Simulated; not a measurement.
Band-structure calculation, with input and output: Al$_{3}$W

- system: Al$_{3}$W (4 atoms in the cell)
- method: DFT PBE, scalar-relativistic, plane waves, PAW, no spin polarisation

The structure was made by a generator, so it may or may not be a known phase. Figures and captions count atoms from 1; the log counts them from 0 in places.

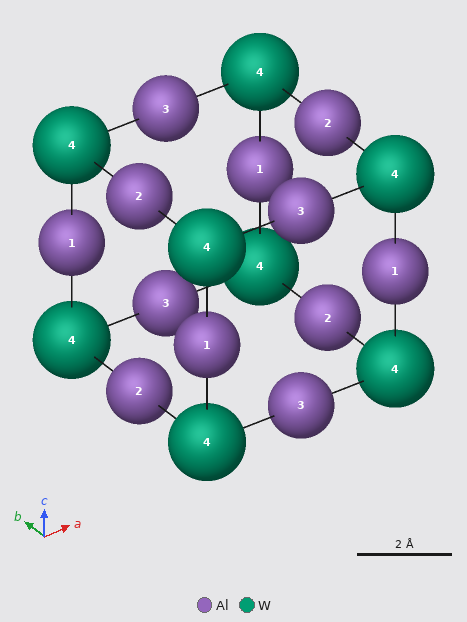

*The input geometry (spheres-only view of the cell of the calculation, seen at an oblique angle; atoms are numbered from 1 in the order of the input). An atom can appear more than once, as a periodic image.*

## Results in brief

```csv
quantity,value
outcome,converged
space group (tolerance 0.01 Å),Pm-3m (221)
electrons treated,23
free energy,−11993.3056 eV
Fermi energy,3.349 eV
gap on the k-point mesh,none (metallic)
pressure,−0.01 GPa
largest force (length of the vector),under 0.001 eV/Å
hardware,"1 thread of Intel Xeon @ 2.50GHz (Skylake/Cascade Lake), 189 GiB of memory available, shared host"
wall time,3.9 min
peak memory,0.46 GiB
```

## Notes

Spin–orbit coupling is left out, which matters for W.

## The input
```yaml
crystal:
  lattice:
    - [4.9646812025, 0.0, 0.0]
    - [0.0, 4.9646812025, 0.0]
    - [0.0, 0.0, 4.9646812025]
  atoms:
    - { symbol: Al, position: [0.0, 0.0, 0.5] }
    - { symbol: Al, position: [0.0, 0.5, 0.0] }
    - { symbol: Al, position: [0.5, 0.0, 0.0] }
    - { symbol: W, position: [0.0, 0.0, 0.0] }
basis:
  ecutwfc: 420
kpoints:
  mp_grid: { grid: [10, 10, 10] }
  band_path:
    path:
      - [[0.0, 0.0, 0.0], [0.0, 0.5, 0.0], [0.5, 0.5, 0.0], [0.0, 0.0, 0.0], [0.5, 0.5, 0.5], [0.0, 0.5, 0.0]]
      - [[0.5, 0.5, 0.5], [0.5, 0.5, 0.0]]
    npoints: 14
hamiltonian:
  xc: pbe
scf:
  occupations: { method: gaussian, width: 0.1 }
  n_extra_bands: 10
output:
  forces: true
  stress: true
  eigenvalues: true
  populations: true
  dos: { projected: true, de: 0.02, nscf_kmesh: { grid: [12, 12, 12] } }
  bader: true
  write_density: true
  write_potential: true
  elf: true
  volumetric_format: npy
```

Run as:
```bash
dft run input.yaml --threads 1 --pin off --max-ram 2560MiB --backend cpu --events-out ev --progress --plain --runs-dir out
```

## Output
```
scf.n_extra_bands = 10 over 12 filled bands (N_el = 23.0): the run solves 22 bands
Engine: dft, x86_64-unknown-linux-gnu
Pseudopotentials: kind: paw
Pseudopotential: Al, paw, valence charge 3, recommended cutoff 420 eV (normal), Al.paw
Pseudopotential: W, paw, valence charge 14, recommended cutoff 420 eV (normal), W.paw
Functional definition: PBE
  parameter kappa = 0.804
  parameter beta = 0.06672455060314922
  exchange = pbe_x(kappa = kappa, mu = beta*pi^2/3)
  correlation = pbe_c(beta = beta)
Crystal: 4 atoms, lattice volume = 122.370 Å³
Basis set: ecut = 420 eV, 2373 PW (Γ), exchange–correlation on 72×72×72 points (8 copies of the dense FFT grid, shifted against one another)
Bands: 22, of which v1, the nominal top of the filled ones, is band 12 counted from 1 (11 counted from 0)
Symmetry: 48 space group operations
Space group: Pm-3m (ITA 221), of the structure as read, at distance tolerance 5.0e-5 Å
k-points: 56 of 1000
Non-local potential: Al, projectors of the file, l = 0: 2, l = 1: 2, l = 2: 1
Non-local potential: W, projectors of the file, l = 0: 3, l = 1: 2, l = 2: 2, l = 3: 1
PAW form: soft (Blöchl's): semilocal exchange-correlation on the pseudo side does not see the compensation charge
PAW one-centre angular grid: Al, 110 points (default); XC on 64 Gauss nodes
PAW one-centre angular grid: W, 590 points (default); XC on 64 Gauss nodes
Initial density: superposition of atomic densities (neutral atoms: chi_scale 0, normalization atom), corrected by the library's trained network
Initial wavefunctions: pseudopotential atomic-orbital guess
Functional: x = pbe(κ = 0.804, μ = 0.2195149727645171), c = pbe(β = 0.06672455060314922)
SCF iter   1: F=—  HF=-11993.307400 eV  |F-HF|=—  |Δ(HF+E_count)|=         —  Δρ=4.15e-3  dr2=2.27e-2  ethr=1.77e-3  ⟨swp⟩=5.5  Hψ=6525  notcnv=0  defer=70
preconditioner: auto → LDOS  [metal: Δε(μ)=0.016 eV  Ē_g=6.727 eV  σ=0.100 eV  W_gap=0.09  n_scr=18 (ndim 8)  ℏωp=13.0 eV  f_vac=0.061  D(μ)=2.69/eV (n_scr^D=18)  β→1.0]
SCF iter   2: F=—  HF=-11993.306134 eV  |F-HF|=—  |Δ(HF+E_count)|=   1.27e-3  Δρ=1.60e-3  dr2=7.63e-3  ethr=9.85e-5  ⟨swp⟩=2.1  Hψ=2038  notcnv=0  defer=96
SCF iter   3: F=—  HF=-11993.305468 eV  |F-HF|=—  |Δ(HF+E_count)|=   6.66e-4  Δρ=3.92e-4  dr2=1.99e-4  ethr=3.32e-5  ⟨swp⟩=2.1  Hψ=1326  notcnv=0  defer=96
SCF iter   4: F=—  HF=-11993.305557 eV  |F-HF|=—  |Δ(HF+E_count)|=   8.92e-5  Δρ=1.01e-4  dr2=1.65e-5  ethr=8.67e-7  ⟨swp⟩=2.3  Hψ=1498  notcnv=0  defer=96
SCF iter   5: F=—  HF=-11993.305576 eV  |F-HF|=—  |Δ(HF+E_count)|=   1.89e-5  Δρ=2.18e-5  dr2=3.89e-7  ethr=7.17e-8  ⟨swp⟩=2.7  Hψ=1564  notcnv=0  defer=96
SCF iter   6: F=-11993.305576 eV  HF=-11993.305576 eV  |F-HF|=1.23e-9  |Δ(HF+E_count)|=   5.56e-8  Δρ=2.58e-6  dr2=7.55e-9  ethr=4.35e-10  ⟨swp⟩=14.8  Hψ=9206  notcnv=0
SCF 1 converged in 6 iterations: F = -11993.305576 eV  dr2 = 7.55e-9
  greatest PAW one-centre occupation: 1.000 electrons in one spin orbital (limit 2), on the W atom at site 3 (counted from 0), in its partial waves of l = 0
```

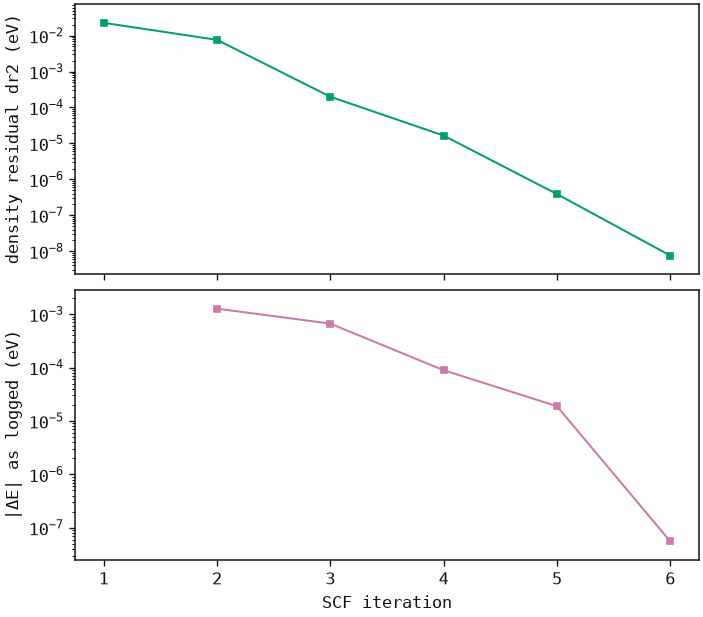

*Convergence of the self-consistent field: density residual dr2 and size of the energy change against the SCF iteration.*

The residual falls at every step.

```
NSCF: frozen V_eff on 86 k-points
NSCF: frozen V_eff on 84 k-points
SCF converged after 6 iterations
Free energy (F): -11993.305576 eV
Harris-Foulkes:  -11993.305576 eV  (|F-HF|=1.23e-9)
Internal energy: -11993.291768 eV  (E = F + TS)
E sigma→0 (E₀):  -11993.298672 eV
Entropy (-TS):   -0.013808 eV (-3.452 meV/atom)
Fermi energy:    3.349162 eV
--- Per-component energies (eV) ---
  E_band       = -317.760672
  E_kinetic    = 510.291939
  E_local      = -1984.397189  (includes V_loc(G=0)·N_el)
  E_nonlocal   = 37.989922
  E_hartree    = 786.106897
  E_xc         = -379.331956
  E_vxc        = -316.428736  (∫ρ·V_xc dr)
  E_paw        = -9965.702575  (= ΣΔE_a)
  E_vpaw       = -137.428615  (= ΣTr[D̂ρ^β])
  E_aug_tail   = -0.000065  (compensation charges beyond the density's cutoff)
  E_ewald      = -998.248741
  E_smearing   = -0.013808  (= −TS)
  E_closure    = 0.000000  (closes the sum)
  Σ components = -11993.305576   (vs F -11993.305576, Δ=0.00e0)
--- Forces (eV/Å), atoms counted from 1 ---
  atom   1  Al    -0.00000000    -0.00000000     0.00000000
  atom   2  Al    -0.00000000     0.00000000     0.00000000
  atom   3  Al     0.00000000    -0.00000000     0.00000000
  atom   4  W     -0.00000000    -0.00000000     0.00000000
  max |Σ_I F_I| component: 2.85e-30 eV/Å
--- Stress (GPa, compression-positive) ---
       -0.005344       0.000000       0.000000
        0.000000      -0.005344       0.000000
        0.000000       0.000000      -0.005344
  P = ⅓ Tr σ = -0.0053 GPa (-0.053 kbar)
--- Band table (eV; the first three rows and the last of 56) ---
  k-point 0: bands = ["-68.7420", "-33.1277", "-33.1277", "-33.1277", "-3.3675", "0.1385", "0.1385", "3.3609", "3.3609", "3.3609", "3.6203", "3.6203", "3.6203", "6.5567", "7.3738", "7.3738", "7.8273", "7.8273", "7.8273", "9.5257", "9.5257", "9.5257"]
  k-point 1: bands = ["-68.7420", "-33.1281", "-33.1277", "-33.1277", "-3.3136", "0.1171", "0.1514", "3.1329", "3.2513", "3.2513", "3.6250", "3.7221", "3.7221", "6.7403", "7.1498", "7.5330", "7.8988", "7.8988", "7.9323", "9.1984", "9.4985", "9.4985"]
  k-point 2: bands = ["-68.7420", "-33.1291", "-33.1277", "-33.1277", "-3.1604", "0.0315", "0.1858", "2.6926", "3.0826", "3.0826", "3.6373", "3.8714", "3.8714", "6.7550", "6.9011", "7.9089", "8.0466", "8.0962", "8.0962", "8.8915", "9.4202", "9.4202"]
  k-point 55: bands = ["-68.7417", "-33.1318", "-33.1318", "-33.1318", "-0.0553", "0.4749", "0.4749", "0.4749", "1.7028", "1.7028", "1.7028", "2.5547", "2.5547", "7.0896", "7.2990", "7.2990", "7.2990", "11.0044", "11.0044", "11.0044", "12.8674", "12.8674"]
--- Löwdin populations: 4 sites ---
  site symbol       q [e]
     0     Al      2.8305
     1     Al      2.8305
     2     Al      2.8305
     3      W     14.3621
  spilling = 0.006365 (of n_electrons = 23.000000)
--- Bader charges: 4 sites ---
  site symbol  charge [e]  shift [e]
     0     Al      1.1109     0.0009
     1     Al      1.1109     0.0009
     2     Al      1.1109     0.0009
     3      W     -3.3326     0.0028
  estimated error of the sums over rays = 1.6e-4 e
```

## File bader_charges.tsv
```
# site	symbol	x_ang	y_ang	z_ang	partial_charge_e	electrons	volume_ang3	relative_density_drop	shared_charge_e	partial_wave_shift_e
# quadrature_error_electrons = 1.6e-4
0	Al	0.0000	0.0000	2.4823	1.11086	11.88914	22.44	-	1.11086	0.00094
1	Al	0.0000	2.4823	0.0000	1.11086	11.88914	22.44	-	1.11086	0.00094
2	Al	2.4823	0.0000	0.0000	1.11086	11.88914	22.44	-	1.11086	0.00094
3	W	0.0000	0.0000	0.0000	-3.33257	77.33257	50.71	-	-3.33257	0.00281
```

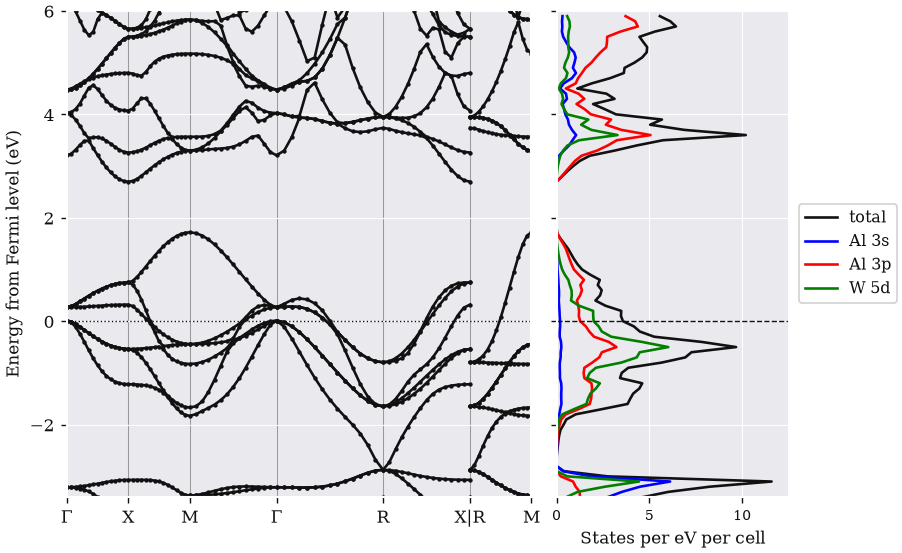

*Band structure along Γ–X–M–Γ–R–X|R–M and density of states (projected on Löwdin-orthogonalised atomic shells), with energies from the Fermi level.*

Bands cross the Fermi level: a metal at this level of theory.

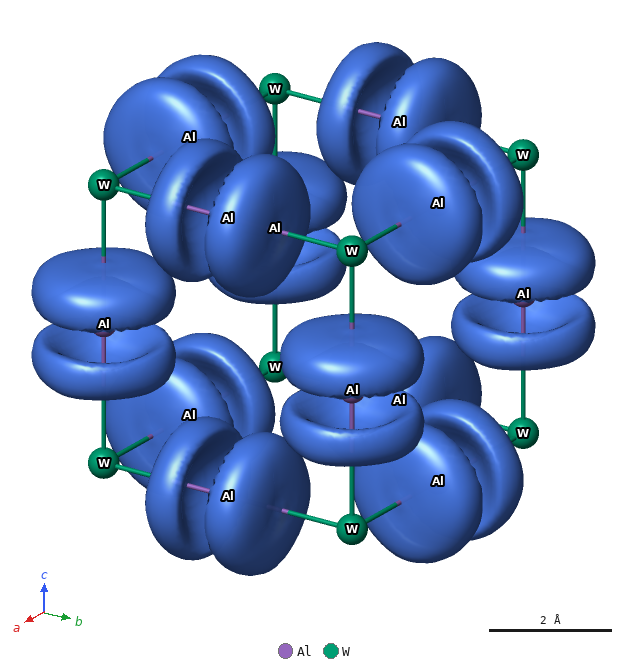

*Isosurface of the ELF at 0.65 (blue), seen at an oblique angle. Core shells and regions of very low density are left out. Sticks mark near contacts. The outline is the cell set on symmetry axes.*

Along the contacts the grid gives the following. Al–W (2.48 Å): the ELF peaks at about 0.70 between the atoms. In a PAW calculation such maps are meaningful between the atoms, not at the nuclei.

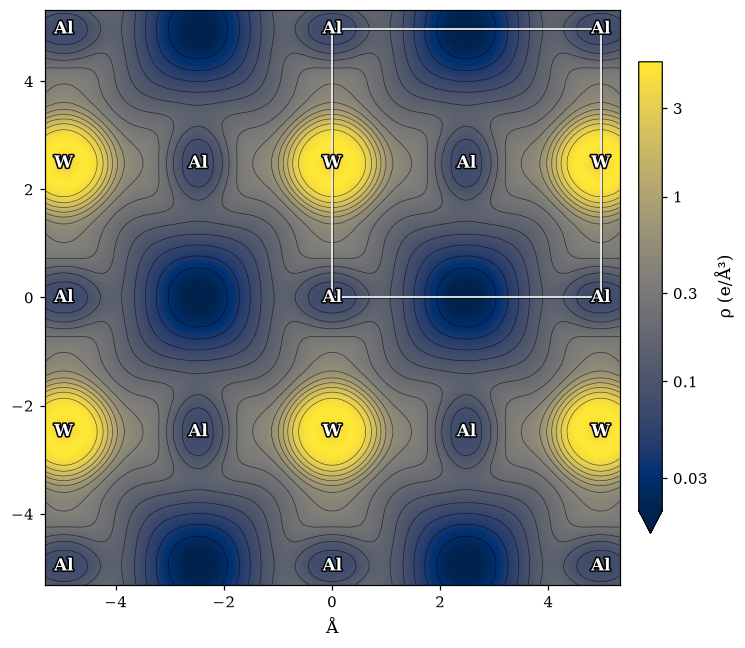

*Valence pseudo-density on the (100) plane of the conventional cell.*

Atoms in the plane: Al and W. Al–W (2.48 Å): ρ is about 0.48 e/Å³ halfway. Away from the nuclei the density in this plane falls to 0.02 e/Å³ at its lowest.
